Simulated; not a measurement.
# C4H9BF2: a spread of methods and bases

How do the results and run time of C4H9BF2 respond when the settings are drawn wide?

Method: the settings change from run to run; program: unnamed code, Gaussian basis.

## Step 1: The molecule

The structure was relaxed beforehand with PBE0-D4 in a triple-zeta def2 set.

SMILES `CC(C)CB(F)F`, 16 atoms, charge 0, spin multiplicity 1.

Atoms are counted from 1 here; the program's logs count them from 0.

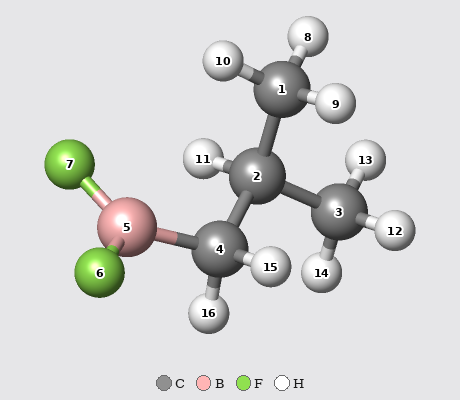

The structure; carbon grey, boron pink, fluorine green, hydrogen white; atoms are numbered from 1 in the order of the file.

## Step 2: wB97X-V/aug-cc-pVDZ

Options: coordinates scaled by 0.96, the search for lower states set to light.

The input, in.yaml:

```yaml
crystal:
  periodic: [false, false, false]
  atoms:
    - {symbol: C, position_ang: [1.155866, 0.540781, 0.709426]}
    - {symbol: C, position_ang: [0.352969, -0.314494, -0.162410]}
    - {symbol: C, position_ang: [0.374818, -1.697949, 0.305211]}
    - {symbol: C, position_ang: [-1.023318, 0.184420, -0.262639]}
    - {symbol: B, position_ang: [-1.203704, 1.513473, -0.925686]}
    - {symbol: F, position_ang: [-2.270041, 2.190006, -0.783954]}
    - {symbol: F, position_ang: [-0.327528, 2.022406, -1.693172]}
    - {symbol: H, position_ang: [2.144282, 0.195436, 0.772498]}
    - {symbol: H, position_ang: [0.759948, 0.551832, 1.683087]}
    - {symbol: H, position_ang: [1.187646, 1.530167, 0.361474]}
    - {symbol: H, position_ang: [0.779073, -0.286993, -1.124674]}
    - {symbol: H, position_ang: [-0.048991, -1.772401, 1.264073]}
    - {symbol: H, position_ang: [1.355995, -2.065349, 0.361212]}
    - {symbol: H, position_ang: [-0.169786, -2.327429, -0.333811]}
    - {symbol: H, position_ang: [-1.476373, 0.210145, 0.687845]}
    - {symbol: H, position_ang: [-1.612743, -0.495844, -0.816046]}
basis:
  gaussian: {orbitals: aug-cc-pVDZ}
hamiltonian: {xc: {name: wB97X-V}}
scf: {lower_state_search: light}
```

Run with:

```
> dft run in.yaml --threads 4 --pin off --events-out ev --progress --plain --max-ram 11315MiB
```

The program printed:

```text
Functional definition: wB97X-V
  name "wB97X-V"
  cite "Mardirossian & Head-Gordon, Phys. Chem. Chem. Phys. 16, 9904 (2014) doi:10.1039/C3CP54374A"
  cite "Becke, J. Chem. Phys. 107, 8554 (1997) doi:10.1063/1.475007"
  cite "Vydrov & Van Voorhis, J. Chem. Phys. 133, 244103 (2010) doi:10.1063/1.3521275"
  parameter omega = 0.3/bohr
  parameter cx = 0.167
  parameter cx1 = 0.603
  parameter cx2 = 1.194
  parameter css0 = 0.556
  parameter css1 = -0.257
  parameter cos0 = 1.219
  parameter cos1 = -1.850
  parameter b = 6.0
  parameter c = 0.01
  exchange = spin_sum(e_x_unif_sr(omega)*poly(b97_u_x, 1 - cx, cx1, cx2)) + cx*exact_x_sr(omega) + exact_x_lr(omega)
  correlation = spin_sum(e_c_pw_same_spin*poly(b97_u_same, css0, css1))
      + integral(e_c_pw_opposite_spin*poly(b97_u_opposite, cos0, cos1)) + vv10(b, c)
2079 factors; their error is unknown
972 factors; integrals over basis functions are off by at most 1.5e-6 eV
mean field evaluation 1: about -10396.5292 eV, gradient 6.6e1 eV
mean field evaluation 2: about -10400.8909 eV, gradient 5.0e1 eV
mean field evaluation 4: about -10405.8113 eV, gradient 2.1e0 eV
mean field evaluation 8: about -10405.8265 eV, gradient 2.8e-2 eV
mean field evaluation 16: about -10405.8259 eV, gradient 6.8e-5 eV
mean field -10405.82588343 eV, -382.4070478941 hartree, gradient 6.8e-5 eV, S^2 0.000000; 0 other end points of the search recorded, 0 dependent functions left out
reference -10405.82587852 eV, -382.4070477135 hartree; 28, 28 occupied and 214, 214 virtual orbitals, 2079 factors
Total energy: -10405.82587852 eV, -382.4070477135 hartree
```

Run time: 4.4 s. Hardware: 4 threads of AMD EPYC 9R45, shared host; peak memory 0.94 GiB.

## Step 3: revPBE0/def2-TZVPP

This run has charge +1, multiplicity 2, finite nuclei, D3(BJ) dispersion, the search for lower states set to full.

The input, in.yaml:

```yaml
crystal:
  periodic: [false, false, false]
  atoms:
    - {symbol: C, position_ang: [1.204027, 0.563313, 0.738986]}
    - {symbol: C, position_ang: [0.367676, -0.327598, -0.169177]}
    - {symbol: C, position_ang: [0.390435, -1.768697, 0.317928]}
    - {symbol: C, position_ang: [-1.065956, 0.192104, -0.273582]}
    - {symbol: B, position_ang: [-1.253859, 1.576534, -0.964257]}
    - {symbol: F, position_ang: [-2.364626, 2.281256, -0.816619]}
    - {symbol: F, position_ang: [-0.341175, 2.106673, -1.763721]}
    - {symbol: H, position_ang: [2.233627, 0.203579, 0.804685]}
    - {symbol: H, position_ang: [0.791613, 0.574825, 1.753216]}
    - {symbol: H, position_ang: [1.237131, 1.593924, 0.376536]}
    - {symbol: H, position_ang: [0.811535, -0.298951, -1.171536]}
    - {symbol: H, position_ang: [-0.051033, -1.846251, 1.316743]}
    - {symbol: H, position_ang: [1.412495, -2.151406, 0.376262]}
    - {symbol: H, position_ang: [-0.176861, -2.424405, -0.347720]}
    - {symbol: H, position_ang: [-1.537888, 0.218902, 0.716505]}
    - {symbol: H, position_ang: [-1.679940, -0.516504, -0.850047]}
basis:
  gaussian: {orbitals: def2-TZVPP, nuclear_model: gaussian}
total_charge: 1
magnetization: {spin_polarized: true, initial_magnetization: 1}
hamiltonian: {xc: {name: revPBE0}, dispersion: d3bj}
scf: {lower_state_search: full}
output: {forces: true}
```

The command is unchanged.

The program printed, shortened:

```text
Functional definition: revPBE0
  name "revPBE0"
  cite "Zhang & Yang, Phys. Rev. Lett. 80, 890 (1998) doi:10.1103/PhysRevLett.80.890"
  cite "Adamo & Barone, J. Chem. Phys. 110, 6158 (1999) doi:10.1063/1.478522"
  cite "Perdew, Burke & Ernzerhof, Phys. Rev. Lett. 77, 3865 (1996) doi:10.1103/PhysRevLett.77.3865"
[...]
1732 factors; their error is unknown
[...]
mean field -10397.28636053 eV, -382.0932262157 hartree, gradient 2.7e-6 eV, S^2 0.752958; 8 other end points of the search recorded, 0 dependent functions left out
[...]
reference -10397.28640177 eV, -382.0932277313 hartree; 28, 27 occupied and 315, 316 virtual orbitals, 1732 factors
Total energy: -10398.01640977 eV, -382.1200550305 hartree
Atom 0 at     1.204027     0.563313     0.738986 Å, force     0.159318    -1.556709     0.524124 eV/Å
[...]
Atom 6 at    -0.341175     2.106673    -1.763721 Å, force    -0.103982    -0.825237     0.667320 eV/Å
Atom 7 at     2.233627     0.203579     0.804685 Å, force    -0.035196     0.128039    -0.088383 eV/Å
Atom 8 at     0.791613     0.574825     1.753216 Å, force    -0.003383     0.261656     0.011916 eV/Å
Atom 9 at     1.237131     1.593924     0.376536 Å, force    -0.086513     0.278816    -0.265244 eV/Å
Atom 10 at     0.811535    -0.298951    -1.171536 Å, force     0.197902    -0.715805    -0.125698 eV/Å
Atom 11 at    -0.051033    -1.846251     1.316743 Å, force    -0.032869     0.313133    -0.119435 eV/Å
Atom 12 at     1.412495    -2.151406     0.376262 Å, force     0.269941     0.636000    -0.267087 eV/Å
Atom 13 at    -0.176861    -2.424405    -0.347720 Å, force    -0.020769     0.298607    -0.108165 eV/Å
Atom 14 at    -1.537888     0.218902     0.716505 Å, force    -0.093858     0.563845    -0.020982 eV/Å
Atom 15 at    -1.679940    -0.516504    -0.850047 Å, force    -0.189256     0.381755    -0.434664 eV/Å
Dipole moment:     0.343957    -0.938514     0.430293 e Å
```

Wall time 17 s (4 threads of AMD EPYC 9R45, shared host); peak memory 2 GiB.

Largest force 5.564 eV/Å, ⟨S²⟩ 0.753.

## Step 4: B2PLYP/def2-SVP

Set apart from the defaults: atoms shaken by 0.03 Å, a grid of angular degree 23, the search for lower states set to full.

The input, in.yaml:

```yaml
crystal:
  periodic: [false, false, false]
  atoms:
    - {symbol: C, position_ang: [1.188474, 0.521194, 0.752204]}
    - {symbol: C, position_ang: [0.339684, -0.370786, -0.181320]}
    - {symbol: C, position_ang: [0.402311, -1.783019, 0.354926]}
    - {symbol: C, position_ang: [-1.047393, 0.190859, -0.253732]}
    - {symbol: B, position_ang: [-1.196084, 1.583052, -0.983658]}
    - {symbol: F, position_ang: [-2.378595, 2.313577, -0.813773]}
    - {symbol: F, position_ang: [-0.376812, 2.076902, -1.792142]}
    - {symbol: H, position_ang: [2.221856, 0.188966, 0.805773]}
    - {symbol: H, position_ang: [0.774905, 0.542093, 1.723650]}
    - {symbol: H, position_ang: [1.207326, 1.581863, 0.360085]}
    - {symbol: H, position_ang: [0.845990, -0.302869, -1.147253]}
    - {symbol: H, position_ang: [0.008262, -1.823817, 1.333812]}
    - {symbol: H, position_ang: [1.434468, -2.107998, 0.365071]}
    - {symbol: H, position_ang: [-0.231264, -2.475884, -0.404915]}
    - {symbol: H, position_ang: [-1.515509, 0.229598, 0.701801]}
    - {symbol: H, position_ang: [-1.724261, -0.509177, -0.840156]}
basis:
  gaussian: {orbitals: def2-SVP, final_grid: {core_spheres: 8, valence_spheres: 7, degree: 23}}
hamiltonian: {xc: {name: B2PLYP}}
scf: {lower_state_search: full}
output: {forces: true}
```

The command is unchanged.

The program printed, shortened:

```text
Functional definition: B2PLYP
  name "B2PLYP"
  cite "Grimme, J. Chem. Phys. 124, 034108 (2006) doi:10.1063/1.2148954"
  cite "Becke, Phys. Rev. A 38, 3098 (1988) doi:10.1103/PhysRevA.38.3098"
  cite "Lee, Yang & Parr, Phys. Rev. B 37, 785 (1988) doi:10.1103/PhysRevB.37.785"
[...]
1443 factors; integrals over basis functions are off by at most 1.4e-3 eV
[...]
mean field -10381.44127972 eV, -381.5109302359 hartree, gradient 8.9e-6 eV, S^2 0.000000; 0 other end points of the search recorded, 0 dependent functions left out
7 core orbitals not correlated: weight in the atoms' cores, before any rotation towards them, 1.000 or more for the frozen orbitals, at most 0.000 for the correlated occupied ones
reference -10381.44150268 eV, -381.5109384297 hartree; 21, 21 occupied and 115, 115 virtual orbitals, 1443 factors
second order -33.66390812 eV of doubles, -0.00000000 eV of singles
[...]
Atom 6 at    -0.376812     2.076902    -1.792142 Å, force     2.479535     1.315895    -2.215627 eV/Å
Atom 7 at     2.221856     0.188966     0.805773 Å, force     0.398391    -0.188748     0.064599 eV/Å
Atom 8 at     0.774905     0.542093     1.723650 Å, force    -0.598172     0.025171     1.603398 eV/Å
Atom 9 at     1.207326     1.581863     0.360085 Å, force     0.023550    -0.797566     0.385830 eV/Å
Atom 10 at     0.845990    -0.302869    -1.147253 Å, force    -0.144624    -0.247711    -0.478507 eV/Å
Atom 11 at     0.008262    -1.823817     1.333812 Å, force    -0.759329    -0.290977     1.460262 eV/Å
Atom 12 at     1.434468    -2.107998     0.365071 Å, force     0.464179    -0.470099     0.021626 eV/Å
Atom 13 at    -0.231264    -2.475884    -0.404915 Å, force     1.400631     1.135330     1.948946 eV/Å
Atom 14 at    -1.515509     0.229598     0.701801 Å, force    -0.508476     0.114422     1.303731 eV/Å
Atom 15 at    -1.724261    -0.509177    -0.840156 Å, force     0.474564     0.540547     0.315023 eV/Å
Dipole moment:     0.198264    -0.291310     0.106495 e Å
```

Run time: 1.7 s. Hardware: 4 threads of AMD EPYC 9R45, shared host; peak memory 0.55 GiB.

Largest force 5.123 eV/Å, dipole 1.77 D.

(Continued in part 2 of 2.)
